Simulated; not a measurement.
# FH4PSi: a spread of methods and bases

Aim: run FH4PSi under a spread of inputs, and see what each costs and gives.

The runs use an electronic-structure code, Gaussian basis; the settings change from run to run.

### Step 1. The molecule

An earlier PBE0-D4 in a triple-zeta def2 set relaxation fixed the geometry.

7 atoms, charge 0, spin multiplicity 1.

Atoms are counted from 1 here; the program's logs count them from 0.

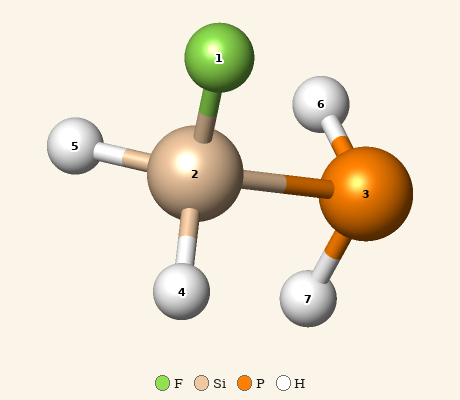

The structure; fluorine green, silicon light orange, phosphorus orange, hydrogen white; atoms are numbered from 1 in the order of the file.

As a file:

```mol
FH4PSi
  3D, bonds by distance, orders not assigned

  7  6  0  0  0  0  0  0  0  0999 V2000
   -2.0865   -0.1302    0.2024 F   0  0
   -0.6232   -0.1878   -0.4483 Si  0  0
    0.8912   -0.2117    1.2078 P   0  0
   -0.5040   -1.4529   -1.2149 H   0  0
   -0.5089    0.9763   -1.3608 H   0  0
    0.9434    1.2042    1.3107 H   0  0
    1.9493   -0.2660    0.2574 H   0  0
  1  2  8  0
  2  3  8  0
  2  4  8  0
  2  5  8  0
  3  6  8  0
  3  7  8  0
M  END
```

### Step 2. B97M-V/def2-mTZVP

Set apart from the defaults: a grid of angular degree 23, high accuracy.

in.yaml

```yaml
crystal:
  periodic: [false, false, false]
  atoms:
    - {symbol: F, position_ang: [-2.086549, -0.130225, 0.202391]}
    - {symbol: Si, position_ang: [-0.623211, -0.187767, -0.448290]}
    - {symbol: P, position_ang: [0.891218, -0.211684, 1.207817]}
    - {symbol: H, position_ang: [-0.503981, -1.452887, -1.214880]}
    - {symbol: H, position_ang: [-0.508859, 0.976286, -1.360777]}
    - {symbol: H, position_ang: [0.943424, 1.204239, 1.310722]}
    - {symbol: H, position_ang: [1.949258, -0.265960, 0.257417]}
basis:
  gaussian: {orbitals: def2-mTZVP, final_grid: {core_spheres: 8, valence_spheres: 7, degree: 23}}
hamiltonian: {xc: {name: B97M-V}}
accuracy: high
output: {forces: true}
```

The run is started by

```console
$ dft run in.yaml --threads 2 --pin off --events-out ev --progress --plain --max-ram 4352MiB
```

Output:

```text
Functional definition: B97M-V
  name "B97M-V"
  cite "Mardirossian & Head-Gordon, J. Chem. Phys. 142, 074111 (2015) doi:10.1063/1.4907719"
  cite "Becke, J. Chem. Phys. 107, 8554 (1997) doi:10.1063/1.475007"
  cite "Vydrov & Van Voorhis, J. Chem. Phys. 133, 244103 (2010) doi:10.1063/1.3521275"
  # Of w^i u^j: cxij and so on, Table III.
  parameter cx00 = 1.000
  parameter cx01 = 1.308
  parameter cx02 = 1.901
  parameter cx10 = 0.416
  parameter cx11 = 3.070
  parameter css00 = 1.000
  parameter css02 = -1.855
  parameter css10 = -5.668
  parameter css32 = -20.497
  parameter css42 = -20.364
  parameter cos00 = 1.000
  parameter cos01 = 1.573
  parameter cos03 = -6.298
  parameter cos10 = 2.535
  parameter cos32 = -6.427
  parameter b = 6.0
  parameter c = 0.01
  gx(w, u) = cx00 + cx01*u + cx02*u^2 + (cx10 + cx11*u)*w
  gss(w, u) = css00 + css02*u^2 + css10*w + (css32*w^3 + css42*w^4)*u^2
  gos(w, u) = cos00 + cos01*u + cos03*u^3 + cos10*w + cos32*w^3*u^2
  exchange = spin_sum(e_x_unif_s*gx(b97_w, b97_u_x))
  correlation = spin_sum(e_c_pw_mod_same_spin*gss(b97_w, b97_u_same))
      + integral(e_c_pw_mod_opposite_spin*gos(b97_w_opposite, b97_u_opposite)) + vv10(b, c)
1488 factors; integrals over basis functions are off by at most 4.0e-9 eV
mean field evaluation 1: about -19943.9174 eV, gradient 3.4e1 eV
mean field evaluation 2: about -19940.9464 eV, gradient 5.8e1 eV
mean field evaluation 4: about -19945.8136 eV, gradient 1.2e0 eV
mean field evaluation 8: about -19945.8148 eV, gradient 3.1e-2 eV
mean field evaluation 16: about -19945.8148 eV, gradient 2.2e-6 eV
mean field -19945.81479456 eV, -732.9951739412 hartree, gradient 5.0e-8 eV, S^2 0.000000; 0 other end points of the search recorded, 0 dependent functions left out
the calculation of the forces begins
reference -19945.81480154 eV, -732.9951741977 hartree; 21, 21 occupied and 54, 54 virtual orbitals, 1488 factors
Total energy: -19945.81480154 eV, -732.9951741977 hartree
Atom 0 at    -2.086549    -0.130225     0.202391 Å, force     0.022784     0.004967    -0.017345 eV/Å
Atom 1 at    -0.623211    -0.187767    -0.448290 Å, force    -0.119859    -0.023017     0.072974 eV/Å
Atom 2 at     0.891218    -0.211684     1.207817 Å, force    -0.108669    -0.157183     0.063957 eV/Å
Atom 3 at    -0.503981    -1.452887    -1.214880 Å, force     0.016724    -0.007469    -0.027849 eV/Å
Atom 4 at    -0.508859     0.976286    -1.360777 Å, force     0.012161     0.014178    -0.045752 eV/Å
Atom 5 at     0.943424     1.204239     1.310722 Å, force     0.029819     0.161086     0.028070 eV/Å
Atom 6 at     1.949258    -0.265960     0.257417 Å, force     0.147040     0.007438    -0.074054 eV/Å
Dipole moment:     0.305154     0.110464    -0.180883 e Å
```

Run time: 19 s. Hardware: 2 threads of Arm Neoverse V1, shared host.

Largest force 0.202 eV/Å, dipole 1.78 D.

### Step 3. SPW92/def2-TZVP

Set apart from the defaults: multiplicity 3, atoms shaken by 0.15 Å.

in.yaml

```yaml
crystal:
  periodic: [false, false, false]
  atoms:
    - {symbol: F, position_ang: [-1.864232, -0.270967, 0.068255]}
    - {symbol: Si, position_ang: [-0.723348, -0.165788, -0.464815]}
    - {symbol: P, position_ang: [0.647010, -0.307801, 1.263237]}
    - {symbol: H, position_ang: [-0.558313, -1.507695, -1.241373]}
    - {symbol: H, position_ang: [-0.730521, 1.121702, -1.451214]}
    - {symbol: H, position_ang: [1.242294, 0.901803, 1.430739]}
    - {symbol: H, position_ang: [1.892403, -0.284013, 0.305136]}
basis:
  gaussian: {orbitals: def2-TZVP}
magnetization: {spin_polarized: true, initial_magnetization: 2}
hamiltonian: {xc: {name: SPW92}}
output: {forces: true}
```

Same command.

Output:

```text
Functional definition: SPW92
  name "SPW92"
  cite "Dirac, Proc. Camb. Phil. Soc. 26, 376 (1930) doi:10.1017/S0305004100016108"
  cite "Slater, Phys. Rev. 81, 385 (1951) doi:10.1103/PhysRev.81.385"
  cite "Perdew & Wang, Phys. Rev. B 45, 13244 (1992) doi:10.1103/PhysRevB.45.13244"
  exchange = slater_x
  correlation = pw_c
854 factors; their error is unknown
mean field evaluation 1: about -19854.5298 eV, gradient 3.3e1 eV
mean field evaluation 2: about -19844.4817 eV, gradient 6.1e1 eV
mean field evaluation 4: about -19857.0755 eV, gradient 1.1e1 eV
mean field evaluation 8: about -19858.2234 eV, gradient 2.5e-1 eV
mean field evaluation 16: about -19858.2151 eV, gradient 1.8e-3 eV
mean field evaluation 32: about -19856.4917 eV, gradient 5.6e0 eV
mean field evaluation 64: about -19858.0586 eV, gradient 3.6e0 eV
mean field -19858.21512858 eV, -729.7759455935 hartree, gradient 5.3e-6 eV, S^2 2.002305; 8 other end points of the search recorded, 0 dependent functions left out
the calculation of the forces begins
reference -19858.21516646 eV, -729.7759469856 hartree; 22, 20 occupied and 107, 109 virtual orbitals, 854 factors
Total energy: -19858.21516646 eV, -729.7759469856 hartree
Atom 0 at    -1.864232    -0.270967     0.068255 Å, force   -28.512991    -2.043556    13.103898 eV/Å
Atom 1 at    -0.723348    -0.165788    -0.464815 Å, force    26.485151     1.047681   -14.699742 eV/Å
Atom 2 at     0.647010    -0.307801     1.263237 Å, force     0.150040     0.076909    -0.669744 eV/Å
Atom 3 at    -0.558313    -1.507695    -1.241373 Å, force     0.090069     0.685895    -0.072873 eV/Å
Atom 4 at    -0.730521     1.121702    -1.451214 Å, force     0.491257    -0.810631     1.089773 eV/Å
Atom 5 at     1.242294     0.901803     1.430739 Å, force     0.726264     1.674646     1.626732 eV/Å
Atom 6 at     1.892403    -0.284013     0.305136 Å, force     0.570210    -0.630945    -0.378045 eV/Å
Dipole moment:    -0.098257     0.145512     0.066148 e Å
```

Run time: 4 s. Hardware: 2 threads of Arm Neoverse V1, shared host.

Largest force 31.446 eV/Å, dipole 0.90 D, ⟨S²⟩ 2.002.

### Step 4. wB97M-V/def2-TZVP

Set apart from the defaults: charge +1, multiplicity 2.

in.yaml

```yaml
crystal:
  periodic: [false, false, false]
  atoms:
    - {symbol: F, position_ang: [-2.086549, -0.130225, 0.202391]}
    - {symbol: Si, position_ang: [-0.623211, -0.187767, -0.448290]}
    - {symbol: P, position_ang: [0.891218, -0.211684, 1.207817]}
    - {symbol: H, position_ang: [-0.503981, -1.452887, -1.214880]}
    - {symbol: H, position_ang: [-0.508859, 0.976286, -1.360777]}
    - {symbol: H, position_ang: [0.943424, 1.204239, 1.310722]}
    - {symbol: H, position_ang: [1.949258, -0.265960, 0.257417]}
basis:
  gaussian: {orbitals: def2-TZVP}
total_charge: 1
magnetization: {spin_polarized: true, initial_magnetization: 1}
hamiltonian: {xc: {name: wB97M-V}}
output: {forces: true}
```

Same command.

Output:

```text
Functional definition: wB97M-V
  name "wB97M-V"
  cite "Mardirossian & Head-Gordon, J. Chem. Phys. 144, 214110 (2016) doi:10.1063/1.4952647"
  cite "Becke, J. Chem. Phys. 107, 8554 (1997) doi:10.1063/1.475007"
  cite "Vydrov & Van Voorhis, J. Chem. Phys. 133, 244103 (2010) doi:10.1063/1.3521275"
  # Of w^i u^j: cxij and so on, Table III.
  parameter omega = 0.3/bohr
  parameter cx = 0.15
  parameter cx01 = 1.007
  parameter cx10 = 0.259
  parameter css00 = 0.443
  parameter css04 = -1.437
  parameter css10 = -4.535
  parameter css20 = -3.390
  parameter css43 = 4.278
  parameter cos00 = 1.000
  parameter cos10 = 1.358
  parameter cos20 = 2.924
  parameter cos21 = -8.812
  parameter cos60 = -1.390
  parameter cos61 = 9.142
  parameter b = 6.0
  parameter c = 0.01
  gx(w, u) = 1 - cx + cx01*u + cx10*w
  gss(w, u) = css00 + css04*u^4 + css10*w + css20*w^2 + css43*w^4*u^3
  gos(w, u) = cos00 + cos10*w + (cos20 + cos21*u)*w^2 + (cos60 + cos61*u)*w^6
  exchange = spin_sum(e_x_unif_sr(omega)*gx(b97_w, b97_u_x)) + cx*exact_x_sr(omega) + exact_x_lr(omega)
  correlation = spin_sum(e_c_pw_mod_same_spin*gss(b97_w, b97_u_same))
      + integral(e_c_pw_mod_opposite_spin*gos(b97_w_opposite, b97_u_opposite)) + vv10(b, c)
854 factors; their error is unknown
208 factors; integrals over basis functions are off by at most 1.4e-5 eV
mean field evaluation 1: about -19932.8831 eV, gradient 4.6e1 eV
mean field evaluation 2: about -19914.7045 eV, gradient 8.3e1 eV
mean field evaluation 4: about -19939.4717 eV, gradient 1.9e0 eV
mean field evaluation 8: about -19939.5200 eV, gradient 1.3e-1 eV
mean field evaluation 16: about -19939.5476 eV, gradient 3.6e-3 eV
mean field -19939.54761784 eV, -732.7648594449 hartree, gradient 4.7e-5 eV, S^2 0.754253; 2 other end points of the search recorded, 0 dependent functions left out
the calculation of the forces begins
reference -19939.54766197 eV, -732.7648610666 hartree; 21, 20 occupied and 108, 109 virtual orbitals, 854 factors
Total energy: -19939.54766197 eV, -732.7648610666 hartree
Atom 0 at    -2.086549    -0.130225     0.202391 Å, force     1.011862     0.093934    -0.061915 eV/Å
Atom 1 at    -0.623211    -0.187767    -0.448290 Å, force    -3.179982    -1.380440    -1.391659 eV/Å
Atom 2 at     0.891218    -0.211684     1.207817 Å, force     0.617273     1.356467    -1.005650 eV/Å
Atom 3 at    -0.503981    -1.452887    -1.214880 Å, force     0.313757     0.202796     0.434023 eV/Å
Atom 4 at    -0.508859     0.976286    -1.360777 Å, force     0.669257     0.282574     0.611809 eV/Å
Atom 5 at     0.943424     1.204239     1.310722 Å, force     0.256605    -0.212453     0.819969 eV/Å
Atom 6 at     1.949258    -0.265960     0.257417 Å, force     0.311228    -0.342878     0.593422 eV/Å
Dipole moment:     1.023278     0.085763     0.189713 e Å
```

Wall time 17 s (2 threads of Arm Neoverse V1, shared host); peak memory 0.43 GiB.

Largest force 3.736 eV/Å, ⟨S²⟩ 0.754.

### Step 5. revPBE/def2-TZVPD

Options: density fitting with def2-universal-jkfit, the search for lower states set to full.

in.yaml: that of step 4 with these lines changed.

```diff
@@ -11,6 +11,5 @@
 basis:
-  gaussian: {orbitals: def2-TZVP}
-total_charge: 1
-magnetization: {spin_polarized: true, initial_magnetization: 1}
-hamiltonian: {xc: {name: wB97M-V}}
+  gaussian: {orbitals: def2-TZVPD, fitting: {mean_field: def2-universal-jkfit}}
+hamiltonian: {xc: {name: revPBE}}
+scf: {lower_state_search: full}
 output: {forces: true}
```

Launched as before.

Output:

```text
Functional definition: revPBE
  name "revPBE"
  cite "Zhang & Yang, Phys. Rev. Lett. 80, 890 (1998) doi:10.1103/PhysRevLett.80.890"
  cite "Perdew, Burke & Ernzerhof, Phys. Rev. Lett. 77, 3865 (1996) doi:10.1103/PhysRevLett.77.3865"
  parameter kappa = 1.245
  parameter beta = 0.06672455060314922
  exchange = pbe_x(kappa = kappa, mu = beta*pi^2/3)
  correlation = pbe_c(beta = beta)
405 factors; integrals over basis functions are off by at most 1.6e0 eV
mean field evaluation 1: about -19945.0982 eV, gradient 3.6e1 eV
mean field evaluation 2: about -19945.1015 eV, gradient 3.6e1 eV
mean field evaluation 4: about -19947.2536 eV, gradient 9.8e0 eV
mean field evaluation 8: about -19947.4762 eV, gradient 4.2e-2 eV
mean field evaluation 16: about -19947.4762 eV, gradient 2.8e-5 eV
mean field -19947.47620180 eV, -733.0562295313 hartree, gradient 2.8e-5 eV, S^2 0.000000; 0 other end points of the search recorded, 0 dependent functions left out
the calculation of the forces begins
reference -19947.47626488 eV, -733.0562318494 hartree; 21, 21 occupied and 141, 141 virtual orbitals, 405 factors
Total energy: -19947.47626488 eV, -733.0562318494 hartree
Atom 0 at    -2.086549    -0.130225     0.202391 Å, force    -0.801861     0.028412     0.341068 eV/Å
Atom 1 at    -0.623211    -0.187767    -0.448290 Å, force     0.534368     0.001502    -0.320335 eV/Å
Atom 2 at     0.891218    -0.211684     1.207817 Å, force     0.035859    -0.260806     0.397144 eV/Å
Atom 3 at    -0.503981    -1.452887    -1.214880 Å, force     0.017548    -0.186614    -0.120578 eV/Å
Atom 4 at    -0.508859     0.976286    -1.360777 Å, force     0.005819     0.167960    -0.153883 eV/Å
Atom 5 at     0.943424     1.204239     1.310722 Å, force     0.023783     0.244672     0.010489 eV/Å
Atom 6 at     1.949258    -0.265960     0.257417 Å, force     0.184484     0.004874    -0.153904 eV/Å
Dipole moment:     0.262754     0.079870    -0.147857 e Å
```

It took 2.1 s on 2 threads of Arm Neoverse V1, shared host.

Largest force 0.872 eV/Å, dipole 1.50 D.

### Step 6. PBE-QIDH/x2c-TZVPPall

Options: density fitting with def2-universal-jkfit.

in.yaml: that of step 5 with these lines changed.

```diff
@@ -11,5 +11,3 @@
 basis:
-  gaussian: {orbitals: def2-TZVPD, fitting: {mean_field: def2-universal-jkfit}}
-hamiltonian: {xc: {name: revPBE}}
-scf: {lower_state_search: full}
-output: {forces: true}
+  gaussian: {orbitals: x2c-TZVPPall, fitting: {mean_field: def2-universal-jkfit}}
+hamiltonian: {xc: {name: PBE-QIDH}}
```

The command is unchanged.

Output:

```text
Functional definition: PBE-QIDH
  name "PBE-QIDH"
  cite "Brémond, Sancho-García, Pérez-Jiménez & Adamo, J. Chem. Phys. 141, 031101 (2014) doi:10.1063/1.4890314"
  cite "Perdew, Burke & Ernzerhof, Phys. Rev. Lett. 77, 3865 (1996) doi:10.1103/PhysRevLett.77.3865"
  parameter a = 3^(-1/3)
  parameter c = 1/3
  exchange = (1 - a)*pbe_x + a*exact_x
  correlation = (1 - c)*pbe_c + c*(mp2_os + mp2_ss)
405 factors; integrals over basis functions are off by at most 1.7e0 eV
mean field evaluation 1: about -19971.6614 eV, gradient 2.8e1 eV
mean field evaluation 2: about -19971.6626 eV, gradient 2.8e1 eV
mean field evaluation 4: about -19973.0248 eV, gradient 1.7e0 eV
mean field evaluation 8: about -19973.0392 eV, gradient 2.6e-2 eV
mean field evaluation 16: about -19973.0392 eV, gradient 4.8e-6 eV
mean field -19973.03917244 eV, -733.9956513749 hartree, gradient 4.8e-6 eV, S^2 0.000000; 0 other end points of the search recorded, 0 dependent functions left out
11 core orbitals not correlated: weight in the atoms' cores, before any rotation towards them, 1.000 or more for the frozen orbitals, at most 0.000 for the correlated occupied ones
reference -19973.03918363 eV, -733.9956517861 hartree; 10, 10 occupied and 150, 150 virtual orbitals, 405 factors
second order -16.28124418 eV of doubles, -0.00000000 eV of singles
Total energy: -19978.46626502 eV, -734.1950933487 hartree
Relativity: scalar
```

It took 2.7 s on 2 threads of Arm Neoverse V1, shared host.

### Step 7. PBE/aug-cc-pVTZ

This run has high accuracy.

in.yaml: that of step 6 with these lines changed.

```diff
@@ -11,3 +11,5 @@
 basis:
-  gaussian: {orbitals: x2c-TZVPPall, fitting: {mean_field: def2-universal-jkfit}}
-hamiltonian: {xc: {name: PBE-QIDH}}
+  gaussian: {orbitals: aug-cc-pVTZ}
+hamiltonian: {xc: {name: PBE}}
+accuracy: high
+output: {forces: true}
```

Launched as before.

Output:

```text
Functional definition: PBE
  name "PBE"
  cite "Perdew, Burke & Ernzerhof, Phys. Rev. Lett. 77, 3865 (1996) doi:10.1103/PhysRevLett.77.3865"
  parent pbe
  parameter kappa = 0.804
  parameter beta = 0.06672455060314922
  exchange = pbe_x(kappa = kappa, mu = beta*pi^2/3)
  correlation = pbe_c(beta = beta)
3709 factors; integrals over basis functions are off by at most 3.5e-9 eV
mean field evaluation 1: about -19937.9196 eV, gradient 3.8e1 eV
mean field evaluation 2: about -19933.3323 eV, gradient 7.1e1 eV
mean field evaluation 4: about -19940.5956 eV, gradient 2.2e0 eV
mean field evaluation 8: about -19940.6096 eV, gradient 2.0e-1 eV
mean field evaluation 16: about -19940.6097 eV, gradient 3.6e-5 eV
mean field -19940.60971390 eV, -732.8038907550 hartree, gradient 3.2e-8 eV, S^2 0.000000; 0 other end points of the search recorded, 0 dependent functions left out
the calculation of the forces begins
reference -19940.60972139 eV, -732.8038910303 hartree; 21, 21 occupied and 217, 217 virtual orbitals, 3709 factors
Total energy: -19940.60972139 eV, -732.8038910303 hartree
Atom 0 at    -2.086549    -0.130225     0.202391 Å, force    -0.905751     0.031252     0.401824 eV/Å
Atom 1 at    -0.623211    -0.187767    -0.448290 Å, force     0.688641    -0.001063    -0.349138 eV/Å
Atom 2 at     0.891218    -0.211684     1.207817 Å, force    -0.020641    -0.276848     0.382775 eV/Å
Atom 3 at    -0.503981    -1.452887    -1.214880 Å, force     0.018177    -0.194806    -0.118700 eV/Å
Atom 4 at    -0.508859     0.976286    -1.360777 Å, force     0.005138     0.178056    -0.153672 eV/Å
Atom 5 at     0.943424     1.204239     1.310722 Å, force     0.024769     0.257237     0.005128 eV/Å
Atom 6 at     1.949258    -0.265960     0.257417 Å, force     0.189668     0.006172    -0.168217 eV/Å
Dipole moment:     0.270506     0.081645    -0.155806 e Å
```

Wall time 29 s (2 threads of Arm Neoverse V1, shared host); peak memory 1.4 GiB.

Largest force 0.991 eV/Å, dipole 1.55 D.

### Step 8. r2SCAN50/def2-SVPD

Options: density fitting with cc-pVTZ-jkfit, D4 dispersion, the search for lower states set to light.

in.yaml: that of step 7 with these lines changed.

```diff
@@ -11,5 +11,5 @@
 basis:
-  gaussian: {orbitals: aug-cc-pVTZ}
-hamiltonian: {xc: {name: PBE}}
-accuracy: high
+  gaussian: {orbitals: def2-SVPD, fitting: {mean_field: cc-pVTZ-jkfit}}
+hamiltonian: {xc: {name: r2SCAN50}, dispersion: d4}
+scf: {lower_state_search: light}
 output: {forces: true}
```

Launched as before.

Output:

```text
Functional definition: r2SCAN50
  name "r2SCAN50"
  cite "Bursch, Neugebauer, Ehlert & Grimme, J. Chem. Phys. 156, 134105 (2022) doi:10.1063/5.0086040"
  cite "Furness, Kaplan, Ning, Perdew & Sun, J. Phys. Chem. Lett. 11, 8208 (2020) doi:10.1021/acs.jpclett.0c02405"
  cite "Furness, Kaplan, Ning, Perdew & Sun, J. Phys. Chem. Lett. 11, 9248 (2020) doi:10.1021/acs.jpclett.0c03077"
  parent r2scan
  parameter a = 0.5
  parameter k0 = 0.174
  parameter k1 = 0.065
  parameter a1 = 4.9479
  exchange = (1 - a)*r2scan_x(k0 = k0, k1 = k1, a1 = a1) + a*exact_x
  correlation = r2scan_c
441 factors; integrals over basis functions are off by at most 2.4e-1 eV
mean field evaluation 1: about -19937.7112 eV, gradient 2.7e1 eV
mean field evaluation 2: about -19937.5832 eV, gradient 3.0e1 eV
mean field evaluation 4: about -19938.9539 eV, gradient 3.8e-1 eV
mean field evaluation 8: about -19938.9543 eV, gradient 4.6e-3 eV
mean field -19938.95430129 eV, -732.7430554636 hartree, gradient 1.2e-5 eV, S^2 0.000000; 0 other end points of the search recorded, 0 dependent functions left out
the calculation of the forces begins
reference -19938.95430931 eV, -732.7430557585 hartree; 21, 21 occupied and 82, 82 virtual orbitals, 441 factors
Total energy: -19938.99359429 eV, -732.7444994547 hartree
Atom 0 at    -2.086549    -0.130225     0.202391 Å, force    -0.673677     0.027496     0.299425 eV/Å
Atom 1 at    -0.623211    -0.187767    -0.448290 Å, force     0.740234    -0.071726    -0.425483 eV/Å
Atom 2 at     0.891218    -0.211684     1.207817 Å, force     0.033290     0.155694    -0.167851 eV/Å
Atom 3 at    -0.503981    -1.452887    -1.214880 Å, force    -0.030488     0.097071     0.074093 eV/Å
Atom 4 at    -0.508859     0.976286    -1.360777 Å, force    -0.010488    -0.085553     0.099341 eV/Å
Atom 5 at     0.943424     1.204239     1.310722 Å, force    -0.005402    -0.101896     0.035061 eV/Å
Atom 6 at     1.949258    -0.265960     0.257417 Å, force    -0.053470    -0.021087     0.085414 eV/Å
Dipole moment:     0.315781     0.091117    -0.189653 e Å
```

Run time: 3 s. Hardware: 2 threads of Arm Neoverse V1, shared host.

Largest force 0.857 eV/Å, dipole 1.82 D.

[end of part 1 of 2]
